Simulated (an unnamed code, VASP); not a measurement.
## CdSe (Cadmoselite) in two plane-wave programs

Aim: how closely do two programs agree when they are given the same cell, functional and k mesh?

Main program and level: unnamed code; plane waves, with VASP 6.6.1 beside it; single point at LDA.

### Step 1. The structure

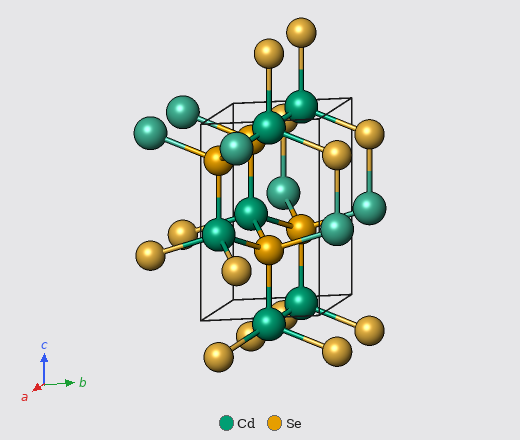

Start, viewed slightly off an axis; cadmium teal, selenium orange. 2×1×1 cells are drawn. Some periodic images of atoms are drawn too.

### Step 2. VASP: single point, LDA

A single point gives forces, pressure and levels at one fixed geometry, so differences don't come from the geometry; what else differs is listed under the comparison.

Lines of VASP's logs that name or quote its potential files are left out.

run.py reads:

```python
import numpy as np
from ase.calculators.vasp import Vasp
from ase.io import read
from ase.dft.bandgap import bandgap

atoms = read('CdSe.cif')

calc = Vasp(
    xc='lda',
    pp='LDA',
    prec='Accurate',
    encut=400,
    ediff=1e-06,
    nelm=100,
    ismear=-1,
    sigma=0.05,
    lreal=False,
    algo='Normal',
    nbands=24,
    lorbit=11,
    lwave=False,
    lcharg=False,
    kpar=4,
    isif=2,
    pp_version='64',
    setups={'Cd': '', 'Se': ''},
    kpts=(7, 7, 4),
    gamma=True,
    txt='vasp.out',
)
atoms.calc = calc

print("energy (eV):", round(atoms.get_potential_energy(), 6))
print("Fermi level (eV):", round(calc.get_fermi_level(), 4))
print("forces (eV/A):")
print(np.round(atoms.get_forces(), 4))
print("stress (GPa, Voigt, tension positive):", np.round(atoms.get_stress() * 160.21766, 3))
gap, p1, p2 = bandgap(calc, direct=False)
print("gap on the mesh (eV):", round(gap, 4))
```

CdSe.cif reads:

```cif
data_CdSe
_cell_length_a 4.29900000
_cell_length_b 4.29900000
_cell_length_c 7.01000000
_cell_angle_alpha 90.00000000
_cell_angle_beta 90.00000000
_cell_angle_gamma 120.00000000
_space_group_name_H-M_alt 'P6_3mc'
_space_group_name_Hall 'P 6c -2c'
_space_group_IT_number 186
loop_
_space_group_symop_operation_xyz
'x,y,z'
'x-y,x,z+1/2'
'-y,x-y,z'
'-x,-y,z+1/2'
'-x+y,-x,z'
'y,-x+y,z+1/2'
'y,x,z+1/2'
'x,x-y,z'
'x-y,-y,z+1/2'
'-y,-x,z'
'-x,-x+y,z+1/2'
'-x+y,y,z'
loop_
_atom_site_label
_atom_site_type_symbol
_atom_site_symmetry_multiplicity
_atom_site_Wyckoff_symbol
_atom_site_fract_x
_atom_site_fract_y
_atom_site_fract_z
_atom_site_occupancy
Cd1 Cd 2 b 0.3333333333 0.6666666667 0.0000000000 1
Se1 Se 2 b 0.3333333333 0.6666666667 0.3767900000 1
```

Potentials, in the order of the species: Cd and Se (LDA family, release 64).

Command:

```console
$ export ASE_VASP_COMMAND="mpirun -np 4 vasp_std"
$ python run.py
```

Numbers of over 12 decimals in the logs are rounded to 6 here.

What it wrote:

```text
energy (eV): -13.500249
Fermi level (eV): 1.0807
forces (eV/A):
[[-0.     -0.      0.0298]
 [ 0.      0.      0.0298]
 [ 0.      0.     -0.0298]
 [-0.      0.     -0.0298]]
stress (GPa, Voigt, tension positive): [ 1.722  1.722  1.836 -0.    -0.     0.   ]
gap on the mesh (eV): 0.4272
```

The INCAR that ASE wrote:

```
ENCUT = 400.000000
SIGMA = 0.050000
EDIFF = 1.00e-06
ALGO = Normal
PREC = Accurate
ISIF = 2
ISMEAR = -1
KPAR = 4
LORBIT = 11
NBANDS = 24
NELM = 100
LCHARG = .FALSE.
LWAVE = .FALSE.
LREAL = .FALSE.
```

ASE turned this into the KPOINTS:

```
KPOINTS created by Atomic Simulation Environment
0
Gamma
7 7 4
0 0 0
```

OUTCAR, selected parts (step 2):

```text
ion  position               nearest neighbor table
   1  0.333  0.667  0.000-   4 2.63   4 2.63   4 2.63   3 2.64
   2  0.667  0.333  0.500-   3 2.63   3 2.63   3 2.63   4 2.64
   3  0.333  0.667  0.377-   2 2.63   2 2.63   2 2.63   1 2.64
   4  0.667  0.333  0.877-   1 2.63   1 2.63   1 2.63   2 2.64

  LATTYP: Found a hexagonal cell.
 ALAT       =     4.2990000000
 C/A-ratio  =     1.6306117702

 Subroutine GETGRP returns: Found 12 space group operations
 (whereof  6 operations were pure point group operations)

The static configuration has the point symmetry C_3v.
 The point group associated with its full space group is C_6v.

 Found     24 irreducible k-points:

   k-points           NKPTS =     24   k-points in BZ     NKDIM =     24   number of bands    NBANDS=     24

   dimension x,y,z NGX =    28 NGY =   28 NGZ =   48
   dimension x,y,z NGXF=    56 NGYF=   56 NGZF=   96

   ENCUT  =  400.0 eV  29.40 Ry    5.42 a.u.   7.01  7.01 11.43*2*pi/ulx,y,z

   NELECT =      36.0000    total number of electrons

 k-points in reciprocal lattice and weights: KPOINTS created by Atomic Simulation Env
   0.00000000  0.00000000  0.00000000       0.005
   0.14285714  0.00000000  0.00000000       0.031
   0.28571429 -0.00000000  0.00000000       0.031
   0.42857143 -0.00000000  0.00000000       0.031
   0.14285714  0.14285714  0.00000000       0.031
   0.28571429  0.14285714  0.00000000       0.061
   0.42857143  0.14285714  0.00000000       0.031
   0.28571429  0.28571429  0.00000000       0.031
   0.00000000  0.00000000  0.25000000       0.010
[...]
0.42857143  0.14285714  0.50000000       0.031
   0.28571429  0.28571429  0.50000000       0.031

 average (electrostatic) potential at core
       1 -40.7128       2 -40.7128       3 -62.6980       4 -62.6980

 E-fermi :   1.0807

 k-point     1 :       0.0000    0.0000    0.0000
  band No.  band energies     occupation
    ...
     14       0.0579      2.00000
     15       0.0579      2.00000
     16       0.7922      1.99377
     17       0.8377      1.98460
     18       0.8377      1.98460
     19       1.2649      0.04902
     20       2.8313      0.00000
     21       6.5506      0.00000
     22       6.5506      0.00000
     23       6.8425      0.00000
    ...

 k-point     2 :       0.1429    0.0000    0.0000
  band No.  band energies     occupation
    ...
     14      -0.8092      2.00000
     15      -0.4221      2.00000
     16      -0.1953      2.00000
     17       0.6385      1.99971
     18       0.6866      1.99924
     19       2.4626      0.00000
     20       3.6491      0.00000
     21       5.9970      0.00000
     22       6.8478      0.00000
     23       6.9927      0.00000
    ...

 k-point     3 :       0.2857   -0.0000    0.0000
  band No.  band energies     occupation
    ...
     14      -2.0153      2.00000
     15      -1.6406      2.00000
     16      -0.6803      2.00000
     17       0.1694      2.00000
     18       0.3492      2.00000
     19       3.4637      0.00000
     20       4.1486      0.00000
     21       5.8182      0.00000
     22       6.5094      0.00000
     23       7.2040      0.00000
    ...

  Total       -1.2058503     -1.2058503     -1.2855245     -0.0000000      0.0000000      0.0000000
  in kB      -17.2194962    -17.2194962    -18.3572402     -0.0000000      0.0000000      0.0000000
  external PRESSURE =     -17.5987442 kB  Pullay stress =       0.0000000 kB

  energy-cutoff  :      400.00
  volume of cell :      112.20
      direct lattice vectors                 reciprocal lattice vectors
     4.299000000  0.000000000  0.000000000     0.232612235  0.134298737  0.000000000
    -2.149500000  3.723043211  0.000000000     0.000000000  0.268597473  0.000000000
     0.000000000  0.000000000  7.010000000     0.000000000  0.000000000  0.142653352

 POSITION                                       TOTAL-FORCE (eV/Angst)
 -----------------------------------------------------------------------------------
     -0.00000      2.48203      0.00000        -0.000000     -0.000000      0.029759
      2.14950      1.24101      3.50500         0.000000      0.000000      0.029759
     -0.00000      2.48203      2.64130         0.000000      0.000000     -0.029759
      2.14950      1.24101      6.14630        -0.000000      0.000000     -0.029759
 -----------------------------------------------------------------------------------
    total drift:                                0.000000      0.000000     -0.000334

  FREE ENERGIE OF THE ION-ELECTRON SYSTEM (eV)
  ---------------------------------------------------
  free  energy   TOTEN  =       -13.5003203240 eV

  energy  without entropy=      -13.5001774374  energy(sigma->0) =      -13.50024888

 total charge
# of ion       s       p       d       tot
------------------------------------------
    1        0.458   0.320   9.540  10.319
    2        0.458   0.320   9.540  10.319
    3        1.450   2.378   0.023   3.850
    4        1.450   2.378   0.023   3.850
--------------------------------------------------
tot          3.816   5.397  19.126  28.338

[... 3 further parts left out ...]
```

### Step 3. The unnamed code: single point, LDA

The unnamed code runs on its default PAW (the set named soft_2) files.

The same cell, functional (in two slightly different forms), mesh and smearing now go to the unnamed code, which takes its cutoff from its data sets.

input.yaml reads:

```yaml
crystal:
  lattice:
    - [4.299, 0.0, 0.0]
    - [-2.1495, 3.7230432109, 0.0]
    - [0.0, 0.0, 7.01]
  atoms:
    - { symbol: Cd, position: [0.3333333333, 0.6666666667, 0.0] }
    - { symbol: Cd, position: [0.6666666666, 0.3333333333, 0.5] }
    - { symbol: Se, position: [0.3333333333, 0.6666666667, 0.37679] }
    - { symbol: Se, position: [0.6666666666, 0.3333333333, 0.87679] }
hamiltonian:
  xc: lda
  pseudopotentials: { kind: paw }
kpoints:
  mp_grid: { grid: [7, 7, 4] }
scf:
  occupations: { method: fermi_dirac, width: 0.05 }
  n_extra_bands: 5
output:
  forces: true
  stress: true
  eigenvalues: true
  write_density: true
  write_potential: true
  elf: true
  volumetric_format: npy
```

Command:

```console
$ dft run input.yaml --threads 2 --pin off --max-ram 4608MiB --backend cpu --events-out ev --progress --plain --runs-dir out
```

What it wrote:

```text
scf.n_extra_bands = 5 over 36 filled bands (N_el = 72.0): the run solves 41 bands
Engine: dft, aarch64-unknown-linux-gnu
Pseudopotentials: kind: paw
Pseudopotential: Cd, paw, valence charge 20, recommended cutoff 420 eV (normal), Cd.paw
Pseudopotential: Se, paw, valence charge 16, recommended cutoff 420 eV (normal), Se.paw
Functional definition: SPW92
  exchange = slater_x
  correlation = pw_c
Crystal: 4 atoms, lattice volume = 112.198 Å³
Basis set: ecut = 420 eV, 2189 PW (Γ)
Bands: 41, of which v1, the nominal top of the filled ones, is band 36 counted from 1 (35 counted from 0)
Symmetry: 12 space group operations
Space group: P63mc (ITA 186), of the structure as read, at distance tolerance 4.8e-5 Å
k-points: 24 of 196 (time reversal used)
Non-local potential: Cd, projectors of the file, l = 0: 3, l = 1: 2, l = 2: 2, l = 3: 1
Non-local potential: Se, projectors of the file, l = 0: 2, l = 1: 2, l = 2: 3, l = 3: 1
PAW form: soft (Blöchl's): semilocal exchange-correlation on the pseudo side does not see the compensation charge
PAW frozen core: Cd, regenerated for the run's functional, and the local potential with it (the file was generated under x = pbe(κ = 0.804, μ = 0.219515), c = pbe(β = 0.066725))
PAW frozen core: Se, regenerated for the run's functional, and the local potential with it (the file was generated under x = pbe(κ = 0.804, μ = 0.219515), c = pbe(β = 0.066725))
PAW one-centre angular grid: Cd, 590 points (default); XC on 64 Gauss nodes
PAW one-centre angular grid: Se, 590 points (default); XC on 64 Gauss nodes
Initial density: superposition of atomic densities (neutral atoms: chi_scale 0, normalization atom), corrected by the library's trained network
Initial wavefunctions: pseudopotential atomic-orbital guess
Functional: x = slater, c = lda
SCF iter   1: F=—  HF=-27004.458464 eV  |F-HF|=—  |Δ(HF+E_count)|=         —  Δρ=7.11e-3  dr2=4.36e-2  ethr=1.77e-3  ⟨swp⟩=6.0  Hψ=3440  notcnv=0
preconditioner: auto → Resta (q_TF=auto, 2.534 Å⁻¹)  ε∞=4.7  [insulator: Δε(μ)=0.342 eV  Ē_g=10.889 eV  σ=0.050 eV  W_gap=0.93  n_scr=34 (ndim 8)  ℏωp=21.0 eV  f_vac=0.200  D(μ)=0.02/eV (n_scr^D=0)  ε∞_Penn≈4.7]
SCF iter   2: F=—  HF=-27004.446778 eV  |F-HF|=—  |Δ(HF+E_count)|=   1.17e-2  Δρ=2.94e-3  dr2=8.01e-3  ethr=6.05e-5  ⟨swp⟩=2.0  Hψ=1658  notcnv=0  defer=20
SCF iter   3: F=—  HF=-27004.445081 eV  |F-HF|=—  |Δ(HF+E_count)|=   1.70e-3  Δρ=1.03e-3  dr2=1.10e-3  ethr=1.11e-5  ⟨swp⟩=2.0  Hψ=1051  notcnv=0  defer=20
SCF iter   4: F=—  HF=-27004.445000 eV  |F-HF|=—  |Δ(HF+E_count)|=   8.08e-5  Δρ=1.87e-4  dr2=4.43e-5  ethr=1.53e-6  ⟨swp⟩=2.0  Hψ=1104  notcnv=0  defer=20
SCF iter   5: F=—  HF=-27004.445044 eV  |F-HF|=—  |Δ(HF+E_count)|=   4.39e-5  Δρ=3.60e-5  dr2=2.64e-6  ethr=6.15e-8  ⟨swp⟩=2.2  Hψ=1118  notcnv=0  defer=20
SCF iter   6: F=—  HF=-27004.445045 eV  |F-HF|=—  |Δ(HF+E_count)|=   1.70e-6  Δρ=1.63e-5  dr2=4.18e-7  ethr=3.67e-9  ⟨swp⟩=2.0  Hψ=1635  notcnv=0  defer=20
SCF iter   7: F=-27004.445045 eV  HF=-27004.445045 eV  |F-HF|=1.34e-8  |Δ(HF+E_count)|=   1.42e-7  Δρ=5.85e-6  dr2=3.61e-8  ethr=1.39e-10  ⟨swp⟩=11.5  Hψ=7144  notcnv=0
SCF 1 converged in 7 iterations: F = -27004.445045 eV  dr2 = 3.61e-8
  Residual-converged pass: ⟨swp⟩=1.0  Hψ=1080  notcnv=0  max |occ|·‖R‖ = 7.0e-9 eV (tolerance 1.0e-8 eV)  dr2=3.61e-8  dr2_onsite=1.61e-8  max |Δocc| = 8.4e-13
  greatest PAW one-centre occupation: 1.000 electrons in one spin orbital (limit 2), on the Cd atom at site 1 (counted from 0), in its partial waves of l = 0
SCF converged after 7 iterations
Free energy (F): -27004.445045 eV
Harris-Foulkes:  -27004.445045 eV  (|F-HF|=1.34e-8)
Internal energy: -27004.444863 eV  (E = F + TS)
E sigma→0 (E₀):  -27004.444954 eV
Entropy (-TS):   -0.000183 eV (-0.046 meV/atom)
Fermi energy:    7.425701 eV
--- Per-component energies (eV) ---
  E_band       = -1803.878310
  E_kinetic    = 1248.693844
  E_local      = -12789.108356  (includes V_loc(G=0)·N_el)
  E_nonlocal   = -1096.570887
  E_hartree    = 6064.230578
  E_xc         = -557.783827
  E_vxc        = -639.230133  (∫ρ·V_xc dr)
  E_paw        = -11549.003679  (= ΣΔE_a)
  E_vpaw       = -656.126523  (= ΣTr[D̂ρ^β])
  E_aug_tail   = -0.001198  (compensation charges beyond the density's cutoff)
  E_ewald      = -8330.869200
  E_core_change = 5.967862  (= ΣΔE_core)
  E_smearing   = -0.000183  (= −TS)
  E_closure    = 0.000000  (closes the sum)
  Σ components = -27004.445045   (vs F -27004.445045, Δ=0.00e0)
--- Forces (eV/Å), atoms counted from 1 ---
  atom   1  Cd    -0.00000000    -0.00000000     0.02731996
  atom   2  Cd    -0.00000000     0.00000000     0.02731996
  atom   3  Se     0.00000000    -0.00000000    -0.02730476
  atom   4  Se    -0.00000000     0.00000000    -0.02730476
  max |Σ_I F_I| component: 3.04e-5 eV/Å
--- Stress (GPa, compression-positive) ---
       -1.769729       0.000000       0.000000
       -0.000000      -1.769729      -0.000000
        0.000000       0.000000      -1.873516
  P = ⅓ Tr σ = -1.8043 GPa (-18.043 kbar)
--- Band table (eV; the first three rows and the last of 24) ---
  k-point 0: bands = [... 32 lower, 6.4215, 7.1515, 7.1977, 7.1977, 7.5945, 9.1768, 12.9301, 12.9301, ... 1 higher]
  k-point 1: bands = [... 32 lower, 6.5266, 6.5266, 7.0743, 7.0743, 8.7241, 9.2722, 12.7667, 13.0227, ... 1 higher]
  k-point 2: bands = [... 32 lower, 6.7913, 6.7913, 6.7913, 6.7913, 9.3594, 9.3594, 12.8645, 12.8645, ... 1 higher]
  k-point 23: bands = [... 32 lower, 4.8390, 4.8390, 6.0301, 6.0301, 10.7601, 10.7601, 12.7574, 12.7574, ... 1 higher]
```

The job ended after 11 s (2 threads of Arm Neoverse N1, shared host; peak memory 0.37 GiB; 22 s of CPU time).

The run ends at a pressure of -1.80 GPa, with forces up to 0.027 eV/Å.

### Step 4. Side by side

Known differences besides the PAW data sets themselves: the two LDA forms differ slightly; the data sets hold 72 valence electrons in the unnamed code (default PAW (the set named soft_2) files) and 36 in VASP; the cutoff is 420 eV in the unnamed code and 400 eV in VASP; the unnamed code makes its cores anew for this functional, VASP keeps those of its LDA data sets. Total energies have different zeros and are not compared.

The two programs side by side:

```csv
quantity,unnamed code,VASP,difference
pressure (GPa),-1.80,-1.76,-0.04
gap on the k mesh (eV),0.397,0.427,-0.030
```

At this near-relaxed geometry the largest component of a force difference is 2 meV/Å. The unnamed code's pressure holds a Pulay correction of 0.02 GPa; VASP's holds none.

### Step 5. What came out

| Property | Result |
| --- | --- |
| difference in gap on the k mesh (single point, LDA) | -0.030 eV |

The difference in gap on the k mesh is -0.030 eV (single point, LDA), within the 0.08 eV picked in this series as the mark of a large difference. Differences of this kind measure data sets and numerical settings, not the functional's error against experiment.

[Lines on the potential files, build, host, timing and source positions are cut from VASP's logs without a mark.]

[Logs are printed without paths, hosts, clocks, repeated set-up lines and the standing remarks that a program may print on its own settings, such as how far it seeks lower states.]

[Hosts, paths, dates, database ids (printed as entryN), source tags and the programs' standing remarks are cut or masked in the printed files.]
